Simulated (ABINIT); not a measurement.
## TiO2 (Rutile): a self-consistent loop beyond G0W0, cycle by cycle

Wanted: G0W0 and self-consistent gaps of TiO2 (Rutile), with the cost of the cycles.

Main program and level: ABINIT 10.8.3; PBE and many-body steps on it, plane waves.

**The experiments to reproduce.**

- Gap 3.03 eV: experimental band gap, quoted; bulk crystal (quoted in “Polaron-induced phonon localization and stiffening in rutile TiO2”, 2016, arxiv:1612.05679).

- Gap 3.05 eV: band gap; bulk crystal (literature experimental value) (quoted in “Hydrogen related defects in titanium dioxide at the interface to palladium”, 2021, arxiv:2112.05953).

- Gap 3.28 eV: optical bandgap after anatase to rutile transformation; spectroscopic ellipsometry; film (polycrystalline sol-gel film on Si(100), annealed at high temperature below 800 °C) (“Photocatalytic Performance of Sol-Gel Prepared TiO2 Thin Films Annealed at Various Temperatures”, 2023, pmc:10419699).

- Gap 3.09 ± 0.06 eV: optical gap from Tauc plot assuming indirect allowed transition; UV/vis diffuse reflectance, Kubelka-Munk and Tauc analysis; film (30 nm ALD shell on quartz particles, grown at 200 C, annealed in air at 500 C; rutile-rich with some anatase) on SiO2 (quartz particles) (“Defect-Mediated Crystallization of the Particulate TiO2 Photocatalyst Grown by Atomic Layer Deposition”, 2024, pmc:11726664).

This is a report of a sequence of runs, with most program output left out.

## (1) The starting structure

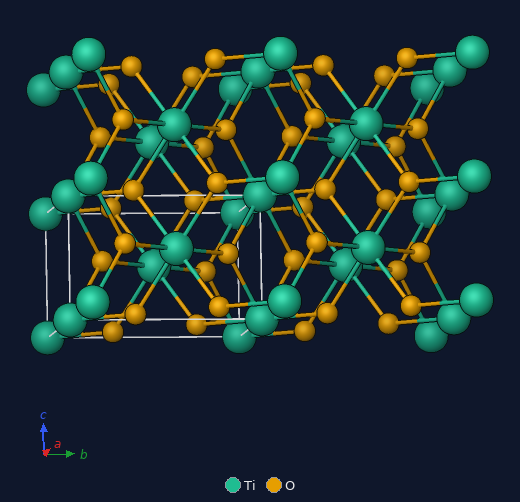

The cell as given, slightly off an axis (titanium teal, oxygen orange). 2×2×2 cells are drawn. Some periodic images of atoms are drawn too.

The cell and positions come from the Crystallography Open Database and are kept as given unless a step says otherwise.

## (2) Empty states on the mesh, 4×4×4 mesh, 100 bands

This step: ABINIT 10.8.3; DFT, PBE, plane waves, norm-conserving pseudopotentials.

The sums over transitions need many empty states on a uniform mesh; this step solves for them.

run.abi

```
acell 3*1.0 Angstrom
rprim 
  4.592200000000 0.000000000000 0.000000000000
  0.000000000000 4.592200000000 0.000000000000
  0.000000000000 0.000000000000 2.957400000000
ntypat 2
znucl 22 8
natom 6
typat 1 1 2 2 2 2
xred 
  0.000000000000 0.000000000000 0.000000000000
  0.500000000000 0.500000000000 0.500000000000
  0.304960000000 0.304960000000 0.000000000000
  0.195040000000 0.804960000000 0.500000000000
  0.695040000000 0.695040000000 0.000000000000
  0.804960000000 0.195040000000 0.500000000000
pp_dirpath "pseudos"
pseudos "Ti.upf, O.upf"
ecut 38
ngkpt 4 4 4
nshiftk 1
shiftk 0 0 0
kptopt 1
chksymbreak 0
iscf -2
irdden 1
istwfk *1
nband 100
nbdbuf 8
tolwfr 1e-09
nstep 60
prtvol 0
indata_prefix "in"
outdata_prefix "out"
tmpdata_prefix "tmp"
```

Started as:

```console
OMP_NUM_THREADS=1 mpirun -n 4 abinit run.abi > log
```

It took 57 s on 4 MPI ranks of Arm Neoverse V2, shared host; peak memory 0.42 GiB; 3.8 min of CPU time.

Numbers from this step:

```
gap                                                           : 1.917 eV
k of the valence top                                          : 0, 0, 0
k of the conduction bottom                                    : 0, 0, 0
least direct gap                                              : 1.917 eV
k points computed                                             : 18
lowest point of the top converged band, above the valence top : 50.2096 eV
```

On this mesh the gap is 1.917 eV.

The density comes from a self-consistent run that is not shown.

## (3) Screening, 4×4×4 mesh, 92 bands, screening to 103.4 eV

The RPA dielectric matrix is built and inverted for each q.

This step: RPA screening on PBE, plane waves, norm-conserving pseudopotentials.

Changes to run.abi since step 2:

```diff
@@ -24,10 +24,11 @@
 chksymbreak 0
-iscf -2
-irdden 1
 istwfk *1
-nband 100
-nbdbuf 8
-tolwfr 1e-09
-nstep 60
-prtvol 0
+occopt 1
+irdwfk 1
+optdriver 3
+nband 92
+ecuteps 3.8
+inclvkb 2
+awtr 1
+symchi 1
 indata_prefix "in"
```

Wall time 2.3 min (4 MPI ranks); peak memory 1.8 GiB; 9.2 min of CPU time.

This step gave:

```yaml
eps_infinity_with_local_fields_on_this_mesh_along_the_program_s_q_direction: 8.610
the_same_without_local_fields: 8.952
plasma_frequency: 32.58 eV
plane_waves_in_the_screening_matrix: 145
```

Local fields lower ε∞ by 4 %. On a Γ-centred mesh this coarse the value itself is usually too large, while a short band sum pulls it down.

## (4) G0W0

The self-energy is evaluated for the states that the input lists, and the levels follow from it, in one-shot runs by the linearised quasiparticle equation.

This step: G0W0 on PBE, plane waves, norm-conserving pseudopotentials.

Changes to run.abi since step 3:

```diff
@@ -27,8 +27,15 @@
 irdwfk 1
-optdriver 3
+optdriver 4
 nband 92
+gwcalctyp 0
+ecutsigx 38
+symsigma 1
+nkptgw 1
+kptgw 
+  0.0000000000 0.0000000000 0.0000000000
+bdgw 
+  22 26
 ecuteps 3.8
-inclvkb 2
-awtr 1
-symchi 1
+irdscr 1
+ppmodel 1
 indata_prefix "in"
```

The job ended after 5.2 s (4 MPI ranks; peak memory 1.1 GiB).

This step gave:

| Quantity | Value |
| --- | --- |
| G0W0 gap on the points computed | 3.385 eV |
| starting gap on the mesh | 1.917 eV |
| k of the valence top | 0, 0, 0 |
| k of the conduction bottom | 0, 0, 0 |
| Z at the valence top | 0.767 |
| Z at the conduction bottom | 0.782 |
| least direct G0W0 gap on the computed points | 3.385 eV |

The gap on the mesh goes from 1.92 eV to 3.38 eV, a correction of +1.47 eV.

## (5) evGW0, cycle 1

This step: evGW0 on PBE, plane waves, norm-conserving pseudopotentials.

Changes to run.abi since step 4:

```diff
@@ -29,10 +29,44 @@
 nband 92
-gwcalctyp 0
+gwcalctyp 10
 ecutsigx 38
 symsigma 1
-nkptgw 1
+nkptgw 18
 kptgw 
   0.0000000000 0.0000000000 0.0000000000
+  0.2500000000 0.0000000000 0.0000000000
+  0.5000000000 0.0000000000 0.0000000000
+  0.2500000000 0.2500000000 0.0000000000
+  0.5000000000 0.2500000000 0.0000000000
+  0.5000000000 0.5000000000 0.0000000000
+  0.0000000000 0.0000000000 0.2500000000
+  0.2500000000 0.0000000000 0.2500000000
+  0.5000000000 0.0000000000 0.2500000000
+  0.2500000000 0.2500000000 0.2500000000
+  0.5000000000 0.2500000000 0.2500000000
+  0.5000000000 0.5000000000 0.2500000000
+  0.0000000000 0.0000000000 0.5000000000
+  0.2500000000 0.0000000000 0.5000000000
+  0.5000000000 0.0000000000 0.5000000000
+  0.2500000000 0.2500000000 0.5000000000
+  0.5000000000 0.2500000000 0.5000000000
+  0.5000000000 0.5000000000 0.5000000000
 bdgw 
-  22 26
+  13 30
+  13 30
+  13 30
+  13 30
+  13 30
+  13 30
+  13 30
+  13 30
+  13 30
+  13 30
+  13 30
+  13 30
+  13 30
+  13 30
+  13 30
+  13 30
+  13 30
+  13 30
 ecuteps 3.8
```

It took 5 min on 4 MPI ranks; peak memory 2.6 GiB.

This step gave:

```
quasiparticle gap on the mesh                         : 3.668 eV
gap of the density functional on the mesh             : 1.917 eV
k of the valence top                                  : 0, 0, 0
k of the conduction bottom                            : 0.5, 0, 0.5
Z at the valence top                                  : 0.767
Z at the conduction bottom                            : 0.782
least direct quasiparticle gap on the computed points : 3.784 eV
```

Against G0W0 in ABINIT (4×4×4 mesh, 92 bands, screening to 103.4 eV, Godby-Needs plasmon pole), the gap moves by +0.283 eV. This first cycle still uses the starting levels; it takes the full correction, at all points of the mesh, and its linearised value is 3.301 eV, which differs from the one-shot value, so the two runs differ in points or set-up as well.

## (6) evGW0, cycle 2

The corrected levels of the last cycle go back in.

Changes to run.abi since step 5:

```diff
@@ -74,2 +74,3 @@
 ppmodel 1
+irdqps 1
 indata_prefix "in"
```

The job ended after 5 min (4 MPI ranks; peak memory 2.6 GiB; 20 min of CPU time).

Numbers from this step:

| Item | Value |
| --- | --- |
| quasiparticle gap on the mesh | 3.611 eV |
| gap of the density functional on the mesh | 1.917 eV |
| k of the valence top | 0, 0, 0 |
| k of the conduction bottom | 0.5, 0, 0.5 |
| least direct quasiparticle gap on the computed points | 3.653 eV |

Against the cycle before, the gap moves by −0.057 eV.

## (7) evGW0, cycle 3

run.abi is that of step 6.

It took 5 min on 4 MPI ranks; peak memory 2.6 GiB.

This step gave:

* quasiparticle gap on the mesh: 3.600 eV
* gap of the density functional on the mesh: 1.917 eV
* k of the valence top: 0, 0, 0
* k of the conduction bottom: 0.5, 0, 0.5
* least direct quasiparticle gap on the computed points: 3.657 eV

Against the cycle before, the gap moves by −0.011 eV.

## (8) evGW0, cycle 4

run.abi is that of step 7.

Run time: 5 min. Hardware: 4 MPI ranks; peak memory 2.6 GiB.

This step gave:

```yaml
quasiparticle_gap_on_the_mesh: 3.605 eV
gap_of_the_density_functional_on_the_mesh: 1.917 eV
k_of_the_valence_top: 0, 0, 0
k_of_the_conduction_bottom: 0.5, 0, 0.5
least_direct_quasiparticle_gap_on_the_computed_points: 3.659 eV
```

Against the cycle before, the gap moves by +0.005 eV.

## (9) Screening, 4×4×4 mesh, 92 bands, screening to 103.4 eV

This step: RPA screening on PBE, plane waves, norm-conserving pseudopotentials.

run.abi

```
acell 3*1.0 Angstrom
rprim 
  4.592200000000 0.000000000000 0.000000000000
  0.000000000000 4.592200000000 0.000000000000
  0.000000000000 0.000000000000 2.957400000000
ntypat 2
znucl 22 8
natom 6
typat 1 1 2 2 2 2
xred 
  0.000000000000 0.000000000000 0.000000000000
  0.500000000000 0.500000000000 0.500000000000
  0.304960000000 0.304960000000 0.000000000000
  0.195040000000 0.804960000000 0.500000000000
  0.695040000000 0.695040000000 0.000000000000
  0.804960000000 0.195040000000 0.500000000000
pp_dirpath "pseudos"
pseudos "Ti.upf, O.upf"
ecut 38
ngkpt 4 4 4
nshiftk 1
shiftk 0 0 0
kptopt 1
chksymbreak 0
istwfk *1
occopt 1
irdwfk 1
optdriver 3
nband 92
ecuteps 3.8
inclvkb 2
awtr 1
symchi 1
gwcalctyp 10
mbpt_sciss 1.897 eV
nqptdm 1
qptdm 
  0 0 0
indata_prefix "in"
outdata_prefix "out"
tmpdata_prefix "tmp"
```

Elapsed: 32 s, on 4 MPI ranks; peak memory 1.8 GiB.

This step gave:

```
ε∞ with local fields, on this mesh, along the program's q direction : 6.527
the same without local fields                                       : 6.754
plasma frequency                                                    : 32.58 eV
plane waves in the screening matrix                                 : 145
```

This screening uses the functional's bands under a rigid shift, the mean opening of the cycle before.

## (10) Screening, 4×4×4 mesh, 92 bands, screening to 103.4 eV

This step: RPA screening on PBE from quasiparticle energies, plane waves, norm-conserving pseudopotentials.

Changes to run.abi since step 9:

```diff
@@ -33,7 +33,23 @@
 symchi 1
+irdqps 1
 gwcalctyp 10
-mbpt_sciss 1.897 eV
-nqptdm 1
+nqptdm 17
 qptdm 
-  0 0 0
+  0.2500000000 0.0000000000 0.0000000000
+  0.5000000000 0.0000000000 0.0000000000
+  0.2500000000 0.2500000000 0.0000000000
+  0.5000000000 0.2500000000 0.0000000000
+  0.5000000000 0.5000000000 0.0000000000
+  0.0000000000 0.0000000000 0.2500000000
+  0.2500000000 0.0000000000 0.2500000000
+  0.5000000000 0.0000000000 0.2500000000
+  0.2500000000 0.2500000000 0.2500000000
+  0.5000000000 0.2500000000 0.2500000000
+  0.5000000000 0.5000000000 0.2500000000
+  0.0000000000 0.0000000000 0.5000000000
+  0.2500000000 0.0000000000 0.5000000000
+  0.5000000000 0.0000000000 0.5000000000
+  0.2500000000 0.2500000000 0.5000000000
+  0.5000000000 0.2500000000 0.5000000000
+  0.5000000000 0.5000000000 0.5000000000
 indata_prefix "in"
```

mrgscr.stdin

```
2
merged
q0_SCR
out_SCR
1
```

Started as:

```console
OMP_NUM_THREADS=1 mpirun -n 4 abinit run.abi > log; mrgscr < mrgscr.stdin
```

Wall time 1.8 min (4 MPI ranks); peak memory 1.6 GiB.

This step gave:

```
plasma frequency                    : 32.58 eV
plane waves in the screening matrix : 145
```

This screening reads the quasiparticle levels of the cycle before.

## (11) evGW, cycle 1

This step: evGW on PBE, plane waves, norm-conserving pseudopotentials.

Changes to run.abi since step 10:

```diff
@@ -27,12 +27,10 @@
 irdwfk 1
-optdriver 3
+optdriver 4
 nband 92
-ecuteps 3.8
-inclvkb 2
-awtr 1
-symchi 1
-irdqps 1
 gwcalctyp 10
-nqptdm 17
-qptdm 
+ecutsigx 38
+symsigma 1
+nkptgw 18
+kptgw 
+  0.0000000000 0.0000000000 0.0000000000
   0.2500000000 0.0000000000 0.0000000000
@@ -54,2 +52,25 @@
   0.5000000000 0.5000000000 0.5000000000
+bdgw 
+  13 30
+  13 30
+  13 30
+  13 30
+  13 30
+  13 30
+  13 30
+  13 30
+  13 30
+  13 30
+  13 30
+  13 30
+  13 30
+  13 30
+  13 30
+  13 30
+  13 30
+  13 30
+ecuteps 3.8
+irdscr 1
+ppmodel 1
+irdqps 1
 indata_prefix "in"
```

Started as:

```console
OMP_NUM_THREADS=1 mpirun -n 4 abinit run.abi > log
```

It took 5 min on 4 MPI ranks; peak memory 2.6 GiB; 20 min of CPU time.

Numbers from this step:

```
quasiparticle gap on the mesh                         : 4.028 eV
gap of the density functional on the mesh             : 1.917 eV
k of the valence top                                  : 0, 0, 0
k of the conduction bottom                            : 0.5, 0, 0.5
least direct quasiparticle gap on the computed points : 4.085 eV
```

Against G0W0 in ABINIT (4×4×4 mesh, 92 bands, screening to 103.4 eV, Godby-Needs plasmon pole), the gap moves by +0.643 eV.

## (12) Screening, 4×4×4 mesh, 92 bands, screening to 103.4 eV

This step: RPA screening on PBE, plane waves, norm-conserving pseudopotentials.

run.abi

```
acell 3*1.0 Angstrom
rprim 
  4.592200000000 0.000000000000 0.000000000000
  0.000000000000 4.592200000000 0.000000000000
  0.000000000000 0.000000000000 2.957400000000
ntypat 2
znucl 22 8
natom 6
typat 1 1 2 2 2 2
xred 
  0.000000000000 0.000000000000 0.000000000000
  0.500000000000 0.500000000000 0.500000000000
  0.304960000000 0.304960000000 0.000000000000
  0.195040000000 0.804960000000 0.500000000000
  0.695040000000 0.695040000000 0.000000000000
  0.804960000000 0.195040000000 0.500000000000
pp_dirpath "pseudos"
pseudos "Ti.upf, O.upf"
ecut 38
ngkpt 4 4 4
nshiftk 1
shiftk 0 0 0
kptopt 1
chksymbreak 0
istwfk *1
occopt 1
irdwfk 1
optdriver 3
nband 92
ecuteps 3.8
inclvkb 2
awtr 1
symchi 1
gwcalctyp 10
mbpt_sciss 2.326 eV
nqptdm 1
qptdm 
  0 0 0
indata_prefix "in"
outdata_prefix "out"
tmpdata_prefix "tmp"
```

The job ended after 31 s (4 MPI ranks; peak memory 1.8 GiB; 2 min of CPU time).

This step gave:

- ε∞ with local fields, on this mesh, along the program's q direction: 6.221
- the same without local fields: 6.434
- plasma frequency: 32.58 eV
- plane waves in the screening matrix: 145

This screening uses the functional's bands under a rigid shift, the mean opening of the cycle before.

## (13) Screening, 4×4×4 mesh, 92 bands, screening to 103.4 eV

This step: RPA screening on PBE from quasiparticle energies, plane waves, norm-conserving pseudopotentials.

Changes to run.abi since step 12:

```diff
@@ -33,7 +33,23 @@
 symchi 1
+irdqps 1
 gwcalctyp 10
-mbpt_sciss 2.326 eV
-nqptdm 1
+nqptdm 17
 qptdm 
-  0 0 0
+  0.2500000000 0.0000000000 0.0000000000
+  0.5000000000 0.0000000000 0.0000000000
+  0.2500000000 0.2500000000 0.0000000000
+  0.5000000000 0.2500000000 0.0000000000
+  0.5000000000 0.5000000000 0.0000000000
+  0.0000000000 0.0000000000 0.2500000000
+  0.2500000000 0.0000000000 0.2500000000
+  0.5000000000 0.0000000000 0.2500000000
+  0.2500000000 0.2500000000 0.2500000000
+  0.5000000000 0.2500000000 0.2500000000
+  0.5000000000 0.5000000000 0.2500000000
+  0.0000000000 0.0000000000 0.5000000000
+  0.2500000000 0.0000000000 0.5000000000
+  0.5000000000 0.0000000000 0.5000000000
+  0.2500000000 0.2500000000 0.5000000000
+  0.5000000000 0.2500000000 0.5000000000
+  0.5000000000 0.5000000000 0.5000000000
 indata_prefix "in"
```

mrgscr.stdin is that of step 10.

Started as:

```console
OMP_NUM_THREADS=1 mpirun -n 4 abinit run.abi > log; mrgscr < mrgscr.stdin
```

Elapsed: 1.7 min, on 4 MPI ranks; peak memory 1.6 GiB; 6.8 min of CPU time.

This step gave:

| Quantity | Value |
| --- | --- |
| plasma frequency | 32.58 eV |
| plane waves in the screening matrix | 145 |

This screening reads the quasiparticle levels of the cycle before.

## (14) evGW, cycle 2

This step: evGW on PBE, plane waves, norm-conserving pseudopotentials.

Changes to run.abi since step 13:

```diff
@@ -27,12 +27,10 @@
 irdwfk 1
-optdriver 3
+optdriver 4
 nband 92
-ecuteps 3.8
-inclvkb 2
-awtr 1
-symchi 1
-irdqps 1
 gwcalctyp 10
-nqptdm 17
-qptdm 
+ecutsigx 38
+symsigma 1
+nkptgw 18
+kptgw 
+  0.0000000000 0.0000000000 0.0000000000
   0.2500000000 0.0000000000 0.0000000000
@@ -54,2 +52,25 @@
   0.5000000000 0.5000000000 0.5000000000
+bdgw 
+  13 30
+  13 30
+  13 30
+  13 30
+  13 30
+  13 30
+  13 30
+  13 30
+  13 30
+  13 30
+  13 30
+  13 30
+  13 30
+  13 30
+  13 30
+  13 30
+  13 30
+  13 30
+ecuteps 3.8
+irdscr 1
+ppmodel 1
+irdqps 1
 indata_prefix "in"
```

Started as:

```console
OMP_NUM_THREADS=1 mpirun -n 4 abinit run.abi > log
```

Elapsed: 5 min, on 4 MPI ranks; peak memory 2.6 GiB.

This step gave:

* quasiparticle gap on the mesh: 4.091 eV
* gap of the density functional on the mesh: 1.917 eV
* k of the valence top: 0, 0, 0
* k of the conduction bottom: 0.5, 0, 0.5
* least direct quasiparticle gap on the computed points: 4.145 eV

Against the cycle before, the gap moves by +0.063 eV.

## (15) Screening, 4×4×4 mesh, 92 bands, screening to 103.4 eV

This step: RPA screening on PBE, plane waves, norm-conserving pseudopotentials.

run.abi

```
acell 3*1.0 Angstrom
rprim 
  4.592200000000 0.000000000000 0.000000000000
  0.000000000000 4.592200000000 0.000000000000
  0.000000000000 0.000000000000 2.957400000000
ntypat 2
znucl 22 8
natom 6
typat 1 1 2 2 2 2
xred 
  0.000000000000 0.000000000000 0.000000000000
  0.500000000000 0.500000000000 0.500000000000
  0.304960000000 0.304960000000 0.000000000000
  0.195040000000 0.804960000000 0.500000000000
  0.695040000000 0.695040000000 0.000000000000
  0.804960000000 0.195040000000 0.500000000000
pp_dirpath "pseudos"
pseudos "Ti.upf, O.upf"
ecut 38
ngkpt 4 4 4
nshiftk 1
shiftk 0 0 0
kptopt 1
chksymbreak 0
istwfk *1
occopt 1
irdwfk 1
optdriver 3
nband 92
ecuteps 3.8
inclvkb 2
awtr 1
symchi 1
gwcalctyp 10
mbpt_sciss 2.389 eV
nqptdm 1
qptdm 
  0 0 0
indata_prefix "in"
outdata_prefix "out"
tmpdata_prefix "tmp"
```

Wall time 31 s (4 MPI ranks); peak memory 1.8 GiB.

Numbers from this step:

```
ε∞ with local fields, on this mesh, along the program's q direction : 6.180
the same without local fields                                       : 6.390
plasma frequency                                                    : 32.58 eV
plane waves in the screening matrix                                 : 145
```

This screening uses the functional's bands under a rigid shift, the mean opening of the cycle before.

(Continued in part 2 of 2.)

[Paths, hosts, dates, memory and timing lines, banners, echoed tables and standing remarks are left out of the program output.]

[Logs are printed without paths, hosts, clocks, repeated set-up lines and the standing remarks that a program may print on its own settings, such as how far it seeks lower states.]

[Runs of the session that timed out or met a known fault of the program may be left out.]

[Hosts, paths, dates, database ids (printed as entryN), source tags and the programs' standing remarks are cut or masked in the printed files.]

[G0W0 gaps are taken among the corrected bands and points alone; a level outside them can change the order at an edge.]

[Where the unnamed code stands beside ABINIT at settings called matched, ABINIT's density can come from a denser mesh and the files from another edition; pairs whose starting gaps differed by over 0.03 eV were left out, so agreement reads better than it is.]
